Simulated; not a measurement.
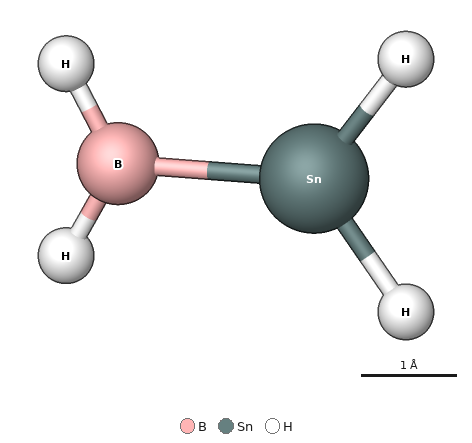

**Figure 1.** The input geometry (ball-and-stick view, seen at a tilt). Sticks mark near contacts. Bond lengths as drawn: B–H 1.19 Å, B–Sn 2.15 Å and H–Sn 1.71 Å.

**Single-point calculation of SnBH$_{4}$**

System: SnBH$_{4}$, multiplicity 2, SMILES [BH2][SnH2].
Method: UKS r2SCAN-D4/def2-TZVPP.

The geometry is a minimum found at another level. The geometry comes from this level: PBE0-D4/def2-TZVP.

What the program printed:
```
Functional definition: r2SCAN
  name "r2SCAN"
  cite "Furness, Kaplan, Ning, Perdew & Sun, J. Phys. Chem. Lett. 11, 8208 (2020) doi:10.1021/acs.jpclett.0c02405"
  cite "Furness, Kaplan, Ning, Perdew & Sun, J. Phys. Chem. Lett. 11, 9248 (2020) doi:10.1021/acs.jpclett.0c03077"
  parent r2scan
  parameter k0 = 0.174
  parameter k1 = 0.065
  parameter a1 = 4.9479
  exchange = r2scan_x(k0 = k0, k1 = k1, a1 = a1)
  correlation = r2scan_c
793 factors; their error is unknown
mean field evaluation 1: about -6567.8458 eV, gradient 2.6e1 eV
mean field evaluation 2: about -6545.2597 eV, gradient 4.9e1 eV
mean field evaluation 4: about -6572.6725 eV, gradient 2.5e0 eV
mean field evaluation 8: about -6572.7636 eV, gradient 8.5e-2 eV
mean field evaluation 16: about -6572.7547 eV, gradient 6.8e-5 eV
mean field -6572.75472724 eV, -241.5442810528 hartree, gradient 6.8e-5 eV, S^2 0.756147; 0 other end points of the search recorded, 0 dependent functions left out
reference -6572.75474791 eV, -241.5442818126 hartree; 16, 15 occupied and 121, 122 virtual orbitals, 793 factors
Total energy: -6572.77349790 eV, -241.5449708618 hartree
```

The run was set up as follows.

Input file:
```yaml
crystal:
  periodic: [false, false, false]
  atoms:
    - {symbol: B, position_ang: [0.083269, -1.205719, 0.167629]}
    - {symbol: Sn, position_ang: [-0.063404, 0.918021, -0.127599]}
    - {symbol: H, position_ang: [-0.162974, -1.648973, 1.245971]}
    - {symbol: H, position_ang: [0.407229, -1.887706, -0.754258]}
    - {symbol: H, position_ang: [0.243333, 1.754959, -1.582738]}
    - {symbol: H, position_ang: [-0.507465, 2.069408, 1.051005]}
basis:
  gaussian: {orbitals: def2-TZVPP}
magnetization: {spin_polarized: true, initial_magnetization: 1}
hamiltonian: {xc: r2scan, dispersion: d4}
```

Run as:
```bash
dft run in.yaml --threads 2 --pin off --events-out ev --progress --plain --max-ram 4352MiB
```

Summary:

| quantity | value |
| --- | --- |
| outcome | converged |
| total energy | −6572.7735 eV |
| mean-field energy | −6572.7547 eV |
| dispersion energy | −0.0187 eV |
| ⟨S²⟩ | 0.756 |
| SCF solution under orbital rotations | stable |
| hardware | 2 threads of Arm Neoverse V1, 95 GiB of memory available, shared host |
| wall time | 5.5 s (CPU time 10 s) |
| peak memory | 0.19 GiB |
